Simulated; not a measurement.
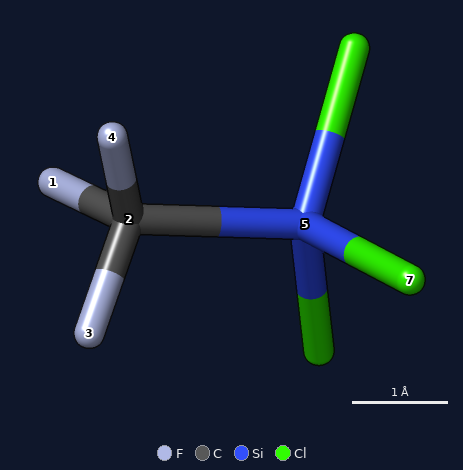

Fig. 1: The input geometry (stick view, seen at a tilt; atoms are numbered from 1 in the order of the input). Bond lengths as drawn: Cl–Si 2.02 Å, C–F 1.34 Å and C–Si 1.93 Å.

# CCl₃F₃Si (charge +4): single-point calculation

- system: CCl₃F₃Si, charge +4
- method: RKS BHLYP-d3bj/def2-mTZVP

Some settings of this run were made unusual or wrong on purpose. The geometry comes from this level: PBE0-D4/def2-TZVP.

## Input
```yaml
crystal:
  periodic: [false, false, false]
  atoms:
    - {symbol: F, position_ang: [0.597957, -0.947807, 1.600338]}
    - {symbol: C, position_ang: [0.748178, -0.630522, 0.308008]}
    - {symbol: F, position_ang: [0.750674, -1.772634, -0.391341]}
    - {symbol: F, position_ang: [1.955023, -0.067319, 0.167316]}
    - {symbol: Si, position_ang: [-0.652932, 0.555093, -0.290881]}
    - {symbol: Cl, position_ang: [-0.565695, 2.231920, 0.827832]}
    - {symbol: Cl, position_ang: [-0.324929, 0.966616, -2.238681]}
    - {symbol: Cl, position_ang: [-2.416177, -0.392548, -0.038292]}
basis:
  gaussian: {orbitals: def2-mTZVP}
total_charge: 4
hamiltonian: {xc: {name: BHLYP}, dispersion: d3bj}
accuracy: high
```

Command:
```bash
dft run in.yaml --threads 4 --pin off --events-out ev --progress --plain --max-ram 11315MiB
```

## What the program printed
```
Functional definition: BHLYP
  name "BHLYP"
  cite "Becke, J. Chem. Phys. 98, 1372 (1993) doi:10.1063/1.464304"
  cite "Becke, Phys. Rev. A 38, 3098 (1988) doi:10.1103/PhysRevA.38.3098"
  cite "Lee, Yang & Parr, Phys. Rev. B 37, 785 (1988) doi:10.1103/PhysRevB.37.785"
  parameter a = 0.5
  exchange = (1 - a)*b88_x + a*exact_x
  correlation = lyp_c
3167 factors; integrals over basis functions are off by at most 6.7e-8 eV
mean field evaluation 1: about -54523.0889 eV, gradient 1.2e2 eV
mean field evaluation 2: about -53983.0704 eV, gradient 4.4e2 eV
mean field evaluation 4: about -54520.3652 eV, gradient 9.0e1 eV
mean field evaluation 8: about -54554.4374 eV, gradient 7.0e0 eV
mean field evaluation 16: about -54554.6494 eV, gradient 9.3e-2 eV
mean field evaluation 32: about -54554.6512 eV, gradient 1.7e-2 eV
mean field evaluation 64: about -54553.7148 eV, gradient 1.4e1 eV
mean field -54554.65171767 eV, -2004.8464721534 hartree, gradient 2.3e-8 eV, S^2 0.000000; 6 other end points of the search recorded, 0 dependent functions left out
reference -54554.65174673 eV, -2004.8464732214 hartree; 47, 47 occupied and 117, 117 virtual orbitals, 3167 factors
Total energy: -54555.11359824 eV, -2004.8634459512 hartree
```

## Outcome

```json
{"quantity": "outcome", "value": "converged"}
{"quantity": "total energy", "value": "−54555.1136 eV"}
{"quantity": "mean-field energy", "value": "−54554.6517 eV"}
{"quantity": "dispersion energy", "value": "−0.4619 eV"}
{"quantity": "SCF solution under orbital rotations", "value": "stable"}
{"quantity": "hardware", "value": "4 threads of Intel Xeon, 15 GiB of memory available, shared host"}
{"quantity": "wall time", "value": "18 s (CPU time 65 s)"}
{"quantity": "peak memory", "value": "1 GiB"}
```

## Diagnosis

A setting was made wrong on purpose: charge. The program still converged, but the numbers can't be taken as results for the intended system.
